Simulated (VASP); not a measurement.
# What spin-orbit coupling changes in LaN, part 3 of 4

What does spin-orbit coupling change in LaN, and what does it cost? All runs use r2SCAN. The start is a computed cell from the Materials Project.

VASP 6.6.1, plane waves and PAW; the level of theory is named at each step.

So far. Step 4 (Bands along the symmetry lines (r2SCAN + SOC)): The gap is 1.45 eV, indirect. Spin-orbit coupling moves it by -0.01 eV. The run took 7.1 times the core time, with 44 spinor bands against 30. Step 5 (Density of states (r2SCAN)): The gap on this mesh is 1.47 eV. In the top eV of the valence band the largest shares in the PAW spheres are N p 43 % and La p 7 %. The rest lies in smaller channels or between the spheres.

## Step 6: Total and projected DOS (r2SCAN + SOC)

This step: r2SCAN, spin-orbit coupling; plane waves and PAW (La, N) (VASP 6.6.1).

Here the states are counted by energy and projected on the atoms.

Contents of INCAR:

```
SYSTEM = LaN
PREC = Accurate
ENCUT = 520
EDIFF = 1E-06
NELM = 100
ISMEAR = -5
SIGMA = 0.05
LREAL = .FALSE.
ALGO = Normal
METAGGA = R2SCAN
LASPH = .TRUE.
LNONCOLLINEAR = .TRUE.
MAGMOM = 0 0 0 0 0 0 0 0 0 0 0 0
NBANDS = 44
GGA_COMPAT = .FALSE.
LSORBIT = .TRUE.
LMAXMIX = 6
LORBIT = 11
LWAVE = .FALSE.
LCHARG = .FALSE.
KPAR = 4
NEDOS = 2001
```

Contents of POSCAR:

```
LaN
1.0
    4.1362225310      0.0000000000      0.0000000000
   -2.0681112655      3.5820737876      0.0000000000
    0.0000000000      0.0000000000      5.9225931000
La N
2 2
Direct
    0.3333333300      0.6666666700      0.9975476600
    0.6666666700      0.3333333300      0.4975476600
    0.3333333300      0.6666666700      0.4124523400
    0.6666666700      0.3333333300      0.9124523400
```

Contents of KPOINTS:

```
Automatic mesh
0
Gamma
6 6 4
0 0 0
```

The projector-augmented-wave data sets are La and N (PBE family, release 64).

On the command line:

```
$ mpirun -np 4 vasp_ncl
```

Output:

```text
[... set-up lines as in an earlier step ...]
 entering main loop
       N       E                     dE             d eps       ncg     rms          rms(c)
DAV:   1     0.395217869892E+03    0.39522E+03   -0.11429E+04  2480   0.212E+03
DAV:   2     0.518781023935E+02   -0.34334E+03   -0.32790E+03  3520   0.412E+02
DAV:   3    -0.700114300462E+02   -0.12189E+03   -0.11607E+03  4160   0.254E+02
DAV:   4    -0.986207723904E+02   -0.28609E+02   -0.27457E+02  4636   0.129E+02
[... 1 cycle as in an earlier step ...]
DAV:   6    -0.837037290096E+02    0.17575E+02   -0.36589E+01  4280   0.444E+01    0.539E+00
DAV:   7    -0.845069154358E+02   -0.80319E+00   -0.44239E+00  4384   0.255E+01    0.386E+00
DAV:   8    -0.845604255926E+02   -0.53510E-01   -0.10369E+00  4512   0.981E+00    0.139E+00
DAV:   9    -0.845345359671E+02    0.25890E-01   -0.31789E-01  4544   0.420E+00    0.467E-01
DAV:  10    -0.845359065338E+02   -0.13706E-02   -0.24518E-02  4496   0.198E+00    0.239E-01
DAV:  11    -0.845373495675E+02   -0.14430E-02   -0.60510E-03  4616   0.651E-01    0.197E-01
DAV:  12    -0.845366691813E+02    0.68039E-03   -0.65987E-03  4592   0.594E-01    0.397E-02
DAV:  13    -0.845367241726E+02   -0.54991E-04   -0.56677E-04  4392   0.286E-01    0.209E-02
DAV:  14    -0.845367389413E+02   -0.14769E-04   -0.96105E-05  4872   0.101E-01    0.137E-02
DAV:  15    -0.845367366917E+02    0.22496E-05   -0.18885E-05  4560   0.435E-02    0.425E-03
DAV:  16    -0.845367367117E+02   -0.19964E-07   -0.87361E-06  3848   0.253E-02
   1 F= -.84536737E+02 E0= -.84536737E+02  d E =0.000000E+00  mag=     0.0000     0.0000     0.0000
```

Wall time 3.2 min (4 MPI ranks of Intel Xeon 6975P-C (Granite Rapids), shared host); peak memory 2.2 GiB.

OUTCAR, selected parts (step 6):

```text
   NELECT =      32.0000    total number of electrons

 E-fermi :   6.3092

  Total       -0.0752381     -0.0752381     -0.1253003      0.0000000      0.0000000     -0.0000000
  in kB       -1.3737200     -1.3737200     -2.2877709      0.0000000      0.0000000     -0.0000000
  external PRESSURE =      -1.6784036 kB  Pullay stress =       0.0000000 kB

 POSITION                                       TOTAL-FORCE (eV/Angst)
 -----------------------------------------------------------------------------------
     -0.00000      2.38805      5.90807        -0.000000      0.000000     -0.017643
      2.06811      1.19402      2.94677         0.000000     -0.000000     -0.017643
     -0.00000      2.38805      2.44279         0.000000      0.000000      0.017643
      2.06811      1.19402      5.40408        -0.000000     -0.000000      0.017643
 -----------------------------------------------------------------------------------
    total drift:                               -0.000031      0.000018      0.004398

  FREE ENERGIE OF THE ION-ELECTRON SYSTEM (eV)
  ---------------------------------------------------
  free  energy   TOTEN  =       -84.5367367117 eV

  energy  without entropy=      -84.5367367117  energy(sigma->0) =      -84.53673671

 magnetization (x)
# of ion       s       p       d       f       tot
--------------------------------------------------
    1        0.000  -0.000   0.000  -0.000  -0.000
    2       -0.000   0.000  -0.000   0.000   0.000
    3        0.000   0.000   0.000   0.000   0.000
    4        0.000  -0.000   0.000   0.000  -0.000
--------------------------------------------------
tot          0.000   0.000   0.000  -0.000   0.000

 magnetization (y)
# of ion       s       p       d       f       tot
--------------------------------------------------
    1        0.000   0.000   0.000   0.000   0.000
    2        0.000   0.000   0.000   0.000   0.000
    3        0.000   0.000   0.000   0.000   0.000
    4        0.000   0.000   0.000   0.000   0.000
--------------------------------------------------
tot          0.000   0.000   0.000   0.000   0.000

 magnetization (z)
# of ion       s       p       d       f       tot
--------------------------------------------------
    1       -0.000  -0.000   0.000  -0.000  -0.000
    2       -0.000   0.000   0.000  -0.000   0.000
    3        0.000  -0.000   0.000   0.000  -0.000
    4        0.000  -0.000   0.000   0.000  -0.000
--------------------------------------------------
tot          0.000  -0.000   0.000  -0.000  -0.000

[... 18 parts as in an earlier step ...]

[... 1 further part left out ...]
```

This step gave:

```
SCF cycles                     : 16
bands                          : 44
irreducible k-points           : 28
free energy (TOTEN)            : -84.5367 eV
Fermi energy                   : 6.309 eV
pressure                       : -0.1678 GPa
gap on the k-mesh              : 1.455 eV
least direct gap on the k-mesh : 1.816 eV
```

On-site spin-orbit energy by atom:

| atom | on-site spin-orbit energy (eV) |
| --- | --- |
| La1 | -0.556 |
| La2 | -0.556 |
| N3 | 0.000 |
| N4 | 0.000 |

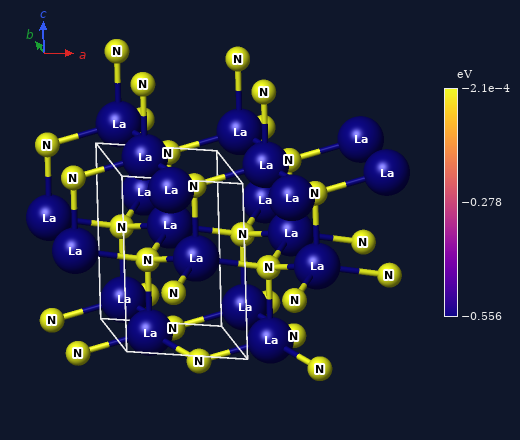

Atoms coloured by on-site spin-orbit energy. 2×2×1 cells are drawn. Some periodic images of atoms are drawn too.

The density of states has structure finer than the step of the table below, so its rows give means over 1 eV, whole bins alone (the curve runs from -12.0 to 3.28 eV). Peaks (eV: height): total -11.0: 4.74, -2.4: 8.74, -1.5: 11.1, 2.6: 6.45; N p -2.4: 2.94, -1.5: 4.46, 2.6: 0.606; La d -2.4: 1.16, -1.5: 1.36, 2.6: 1.28; La f -1.5: 0.398, 2.6: 1.29; La p -11.0: 1.55, -1.0: 0.352.

States under -12.0 eV and over 3.3 eV are left out. Density of states against energy, zero at the valence-band top; means over each step; values in states/eV/cell:

| energy (eV) | total | N p | La d | La f | La p | La s | N s |
| --- | --- | --- | --- | --- | --- | --- | --- |
| -11 | 2.91 | 0.00578 | 0.0781 | 0.0169 | 0.879 | 0.0148 | 1.36 |
| -10 | 0 | 0 | 0 | 0 | 0 | 0 | 0 |
| -9 | 0 | 0 | 0 | 0 | 0 | 0 | 0 |
| -8 | 0 | 0 | 0 | 0 | 0 | 0 | 0 |
| -7 | 0 | 0 | 0 | 0 | 0 | 0 | 0 |
| -6 | 0 | 0 | 0 | 0 | 0 | 0 | 0 |
| -5 | 0 | 0 | 0 | 0 | 0 | 0 | 0 |
| -4 | 0 | 0 | 0 | 0 | 0 | 0 | 0 |
| -3 | 0.214 | 0.0725 | 0.0308 | 0.00339 | 0.00204 | 0.00465 | 2.8e-4 |
| -2 | 6.22 | 2.29 | 0.823 | 0.150 | 0.127 | 0.100 | 0.00515 |
| -1 | 5.08 | 2.12 | 0.521 | 0.165 | 0.247 | 0.0311 | 0.00535 |
| 0 | 0.502 | 0.222 | 0.0323 | 0.0118 | 0.0458 | 2.2e-4 | 2.4e-4 |
| 1 | 5.3e-5 | 0 | 0 | 9.5e-6 | 0 | 3.2e-6 | 3.1e-6 |
| 2 | 1.54 | 0.115 | 0.354 | 0.232 | 0.0222 | 0.0110 | 0.00911 |

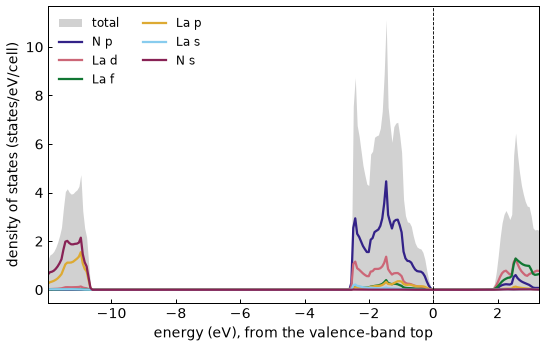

Density of states, plotted against energy.

The gap on this mesh is 1.46 eV. In the top eV of the valence band the largest shares in the PAW spheres are N p 43 %, La d 8 % and La p 8 %; in the lowest eV of the conduction band, La d 23 %, La f 15 % and N p 7 %. The rest lies in smaller channels or between the spheres.

## Step 7: Full relaxation (r2SCAN)

This step: r2SCAN; plane waves and PAW (La, N) (VASP 6.6.1).

Last, the cell itself: ISIF = 3 frees volume, shape and positions, first without the coupling.

Contents of INCAR:

```
SYSTEM = LaN
PREC = Accurate
ENCUT = 520
EDIFF = 1E-06
NELM = 100
ISMEAR = -1
SIGMA = 0.05
LREAL = .FALSE.
ALGO = Normal
METAGGA = R2SCAN
LASPH = .TRUE.
NBANDS = 22
LORBIT = 11
LWAVE = .FALSE.
LCHARG = .FALSE.
KPAR = 4
IBRION = 2
NSW = 60
ISIF = 3
EDIFFG = -0.01
```

POSCAR is that of step 6.

KPOINTS is that of step 6.

On the command line:

```
$ mpirun -np 4 vasp_std
```

Output:

```text
[... set-up lines as in an earlier step ...]
 entering main loop
       N       E                     dE             d eps       ncg     rms          rms(c)
[... 16 cycles as in an earlier step ...]
   1 F= -.83983719E+02 E0= -.83983719E+02  d E =-.839837E+02
 curvature:   0.00 expect dE= 0.000E+00 dE for cont linesearch  0.000E+00
 trial: gam= 0.00000 g(F)=  0.865E-04 g(S)=  0.125E-03 ort = 0.000E+00 (trialstep = 0.100E+01)
 search vector abs. value=  0.211E-03
 bond charge predicted
       N       E                     dE             d eps       ncg     rms          rms(c)
DAV:   1    -0.839841963905E+02   -0.47740E-03   -0.31214E-02  1632   0.219E+00    0.122E-01
DAV:   2    -0.839839376832E+02    0.25871E-03   -0.17383E-03  1628   0.347E-01    0.505E-02
DAV:   3    -0.839838623487E+02    0.75335E-04   -0.22674E-04  1656   0.196E-01    0.165E-02
DAV:   4    -0.839838622614E+02    0.87249E-07   -0.51774E-05  1848   0.667E-02    0.746E-03
DAV:   5    -0.839838656562E+02   -0.33948E-05   -0.95632E-06  1432   0.260E-02    0.394E-03
DAV:   6    -0.839838670389E+02   -0.13827E-05   -0.87689E-07   822   0.136E-02    0.163E-03
DAV:   7    -0.839838679248E+02   -0.88593E-06   -0.92863E-07   848   0.161E-02
   2 F= -.83983868E+02 E0= -.83983868E+02  d E =-.149005E-03
[... from here on, the cycles between the ionic steps are left out ...]
   3 F= -.83983898E+02 E0= -.83983898E+02  d E =-.178650E-03
   4 F= -.83983966E+02 E0= -.83983966E+02  d E =-.684783E-04
   5 F= -.83984159E+02 E0= -.83984159E+02  d E =-.261472E-03
   6 F= -.83984491E+02 E0= -.83984491E+02  d E =-.593019E-03
   7 F= -.83985061E+02 E0= -.83985061E+02  d E =-.116363E-02
   8 F= -.83984875E+02 E0= -.83984875E+02  d E =-.977717E-03
   9 F= -.83985034E+02 E0= -.83985034E+02  d E =-.113638E-02
  10 F= -.83985020E+02 E0= -.83985020E+02  d E =0.139740E-04
 trial-energy change:    0.000014  1 .order    0.000016   -0.000161    0.000193
 step:   0.4961(harm=  0.4961)  dis= 0.00027  next Energy=   -83.985071 (dE=-0.367E-04)
 bond charge predicted
       N       E                     dE             d eps       ncg     rms          rms(c)
DAV:   1    -0.839852994749E+02   -0.27921E-03   -0.11089E-02  1460   0.102E+00    0.967E-02
DAV:   2    -0.839851152768E+02    0.18420E-03   -0.80619E-04  1574   0.247E-01    0.381E-02
DAV:   3    -0.839850668917E+02    0.48385E-04   -0.13317E-04  1520   0.150E-01    0.111E-02
DAV:   4    -0.839850667290E+02    0.16272E-06   -0.33053E-05  1752   0.516E-02    0.487E-03
DAV:   5    -0.839850680779E+02   -0.13490E-05   -0.35838E-06  1170   0.180E-02    0.256E-03
DAV:   6    -0.839850697557E+02   -0.16778E-05   -0.42641E-07   660   0.123E-02    0.122E-03
DAV:   7    -0.839850709658E+02   -0.12101E-05   -0.35945E-07   600   0.114E-02    0.310E-04
DAV:   8    -0.839850710102E+02   -0.44349E-07   -0.29257E-07   534   0.115E-02
  11 F= -.83985071E+02 E0= -.83985071E+02  d E =-.370618E-04
 curvature:  -0.33 expect dE=-0.132E-06 dE for cont linesearch -0.191E-08
 trial: gam=-0.00370 g(F)=  0.150E-06 g(S)=  0.252E-06 ort = 0.107E-05 (trialstep = 0.971E+00)
 search vector abs. value=  0.397E-06
 reached required accuracy - stopping structural energy minimisation
```

The job ended after 3 min (4 MPI ranks; peak memory 0.99 GiB; 11 min of CPU time).

OUTCAR, selected parts (step 7):

```text
   NELECT =      32.0000    total number of electrons

 E-fermi :   7.1031

 k-point     1 :       0.0000    0.0000    0.0000
  band No.  band energies     occupation
    ...
     12       3.8906      2.00000
     13       4.5545      2.00000
     14       4.5545      2.00000
     15       4.8693      2.00000
     16       5.8883      2.00000
     17       7.8247      0.00000
     18       9.4628      0.00000
     19       9.4628      0.00000
     20       9.9954      0.00000
     21       9.9973      0.00000
    ...

  Total        0.0021652      0.0021652     -0.0033991      0.0000000      0.0000000      0.0000000
  in kB        0.0396936      0.0396936     -0.0623140      0.0000000      0.0000000      0.0000000
  external PRESSURE =       0.0056911 kB  Pullay stress =       0.0000000 kB

 POSITION                                       TOTAL-FORCE (eV/Angst)
 -----------------------------------------------------------------------------------
     -0.00000      2.39867      5.81355         0.000000     -0.000000      0.000882
      2.07731      1.19934      2.89032        -0.000000     -0.000000      0.000882
     -0.00000      2.39867      2.42998        -0.000000      0.000000     -0.000882
      2.07731      1.19934      5.35321        -0.000000     -0.000000     -0.000882
 -----------------------------------------------------------------------------------
    total drift:                               -0.000031      0.000018      0.005209

  FREE ENERGIE OF THE ION-ELECTRON SYSTEM (eV)
  ---------------------------------------------------
  free  energy   TOTEN  =       -83.9850710102 eV

  energy  without entropy=      -83.9850709980  energy(sigma->0) =      -83.98507100

 reached required accuracy - stopping structural energy minimisation

[... 8 parts as in an earlier step ...]

[... 9 further parts left out ...]
```

CONTCAR:

```
LaN
   1.00000000000000
     4.1546250727170158   -0.0000000000000000   -0.0000000000000000
    -2.0773125363585079    3.5980108562217845    0.0000000000000000
    -0.0000000000000000    0.0000000000000000    5.8464741392384427
  La              N
     2     2
Direct
     0.3333333300000021    0.6666666699999979    0.9943689795304247
     0.6666666699999979    0.3333333300000021    0.4943689795304246
     0.3333333300000021    0.6666666699999979    0.4156310204695791
     0.6666666699999979    0.3333333300000021    0.9156310204695790
```

The run keeps the 12 symmetry operations of its start, so it cannot find a distortion of lower symmetry.

Step by step:

| step | energy less that of the first step (eV) | largest force (eV/Å) | pressure (GPa) | volume (Å³) |
| --- | --- | --- | --- | --- |
| 1 | 0.0000 | 0.0212 | -0.08 | 87.75 |
| 2 | -0.0001 | 0.0223 | 0.06 | 87.61 |
| 3 | -0.0002 | 0.0234 | 0.17 | 87.49 |
| 4 | -0.0002 | 0.0222 | 0.17 | 87.49 |
| 5 | -0.0004 | 0.0190 | 0.17 | 87.47 |
| 6 | -0.0008 | 0.0155 | 0.16 | 87.43 |
| 7 | -0.0013 | 0.0070 | 0.17 | 87.36 |
| 8 | -0.0012 | 0.0071 | 0.09 | 87.20 |
| 9 | -0.0013 | 0.0020 | 0.12 | 87.29 |
| 10 | -0.0013 | 0.0023 | -0.14 | 87.52 |
| 11 | -0.0014 | 0.0009 | 0.00 | 87.40 |

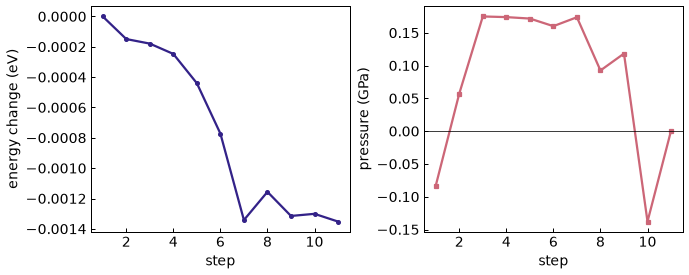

Energy and pressure along the relaxation.

| conventional cell, symmetrised | before | after | change |
| --- | --- | --- | --- |
| a (Å) | 4.136 | 4.155 | +0.4 % |
| b (Å) | 4.136 | 4.155 | +0.4 % |
| c (Å) | 5.923 | 5.846 | -1.3 % |
| volume (Å³/atom) | 21.94 | 21.85 | -0.4 % |

The atoms that moved most (Å, as changes of fractional coordinates times the final cell):

| atom | dx | dy | dz | length |
| --- | --- | --- | --- | --- |
| N3 | 0.000 | 0.000 | 0.019 | 0.019 |
| La1 | 0.000 | 0.000 | -0.019 | 0.019 |
| La2 | 0.000 | 0.000 | -0.019 | 0.019 |
| N4 | 0.000 | 0.000 | 0.019 | 0.019 |

Final coordinates:

```cif
data_structure
_symmetry_space_group_name_H-M 'P 1'
_symmetry_Int_Tables_number 1
_cell_length_a 4.1546
_cell_length_b 4.1546
_cell_length_c 5.8465
_cell_angle_alpha 90.000
_cell_angle_beta 90.000
_cell_angle_gamma 120.000
_cell_volume 87.40
loop_
_atom_site_label
_atom_site_type_symbol
_atom_site_fract_x
_atom_site_fract_y
_atom_site_fract_z
_atom_site_occupancy
La1 La 0.33333 0.66667 0.99437 1
La2 La 0.66667 0.33333 0.49437 1
N3 N 0.33333 0.66667 0.41563 1
N4 N 0.66667 0.33333 0.91563 1
```

Numbers from this step:

```yaml
bands: 22
irreducible_k_points: 21
free_energy_toten: -83.9851 eV
fermi_energy: 7.103 eV
pressure: 5.69e-4 GPa
scf_cycles_over_all_ionic_steps: 88
gap_on_the_k_mesh: 1.483 eV
least_direct_gap_on_the_k_mesh: 1.772 eV
```

It ends with a largest force of 0.001 eV/Å and a pressure of 0.00 GPa.

[end of part 3 of 4]

[Lines on the potential files, build, host, timing and source positions are cut from VASP's logs without a mark.]

[Logs are printed without paths, hosts, clocks, repeated set-up lines and the standing remarks that a program may print on its own settings, such as how far it seeks lower states.]

[Hosts, paths, dates, database ids (printed as entryN), source tags and the programs' standing remarks are cut or masked in the printed files.]

[A measured line is paired with the nearest computed mode of its activity, which favours agreement.]

[In band tables of VASP the shares of atoms and orbitals are scaled to a sum of 1 inside the atoms' spheres.]
